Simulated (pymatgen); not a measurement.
# LiCu₃O₃: X-ray and neutron lines compared

LiCu₃O₃ in the tetragonal space group P4mm; a = 2.855 Å and c = 8.800 Å (computed by DFT). The two patterns below are simulations from the same structure, for Fe Kα radiation (1.9373 Å) and neutrons of 1.622 Å (without magnetic scattering). The axis Q = 4π sin θ/λ doesn’t depend on the wavelength, so lines of the same planes stand at the same place.

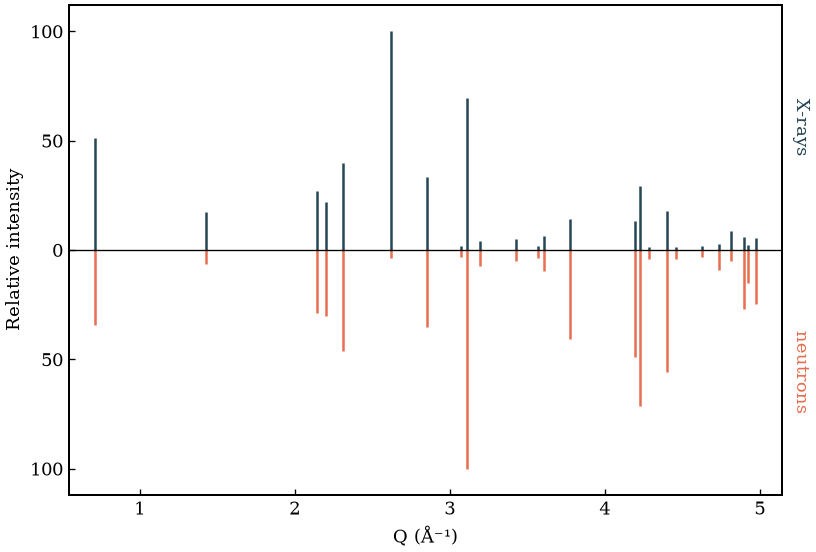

In the range that both cover, (102) (d = 2.395 Å) is the strongest line with X-rays and (110) (d = 2.019 Å) with neutrons. (114) goes from 29 % with X-rays to 72 % with neutrons. (102) goes from 100 % with X-rays to 4 % with neutrons. X-rays scatter from electrons, so Cu with 29 of them outweighs Li with 3, and the atoms' scattering falls off towards high Q. Neutrons scatter from nuclei, without such a fall-off, and with scattering lengths that have nothing to do with the number of electrons: 7.7 fm for Cu, 5.8 fm for O and −1.9 fm for Li. The negative sign of Li means a phase opposite to that of the other nuclei. The X-ray pattern was computed with B factors of 1.4 to 2.3 Å², the neutron pattern with the atoms at rest. Both patterns are scaled to their strongest line in the range shown; lines under about 2 % are missing. Whether LiCu₃O₃ takes this structure at room conditions isn't tested here.

What the underlying runs cost (pymatgen, LiCu3O3), all on 1 thread of AMD EPYC 9R45 (Zen 5), shared host:

| run | wall time |
| --- | --- |
| X-ray powder pattern | 1.1 s |
| neutron powder pattern | 1.1 s |
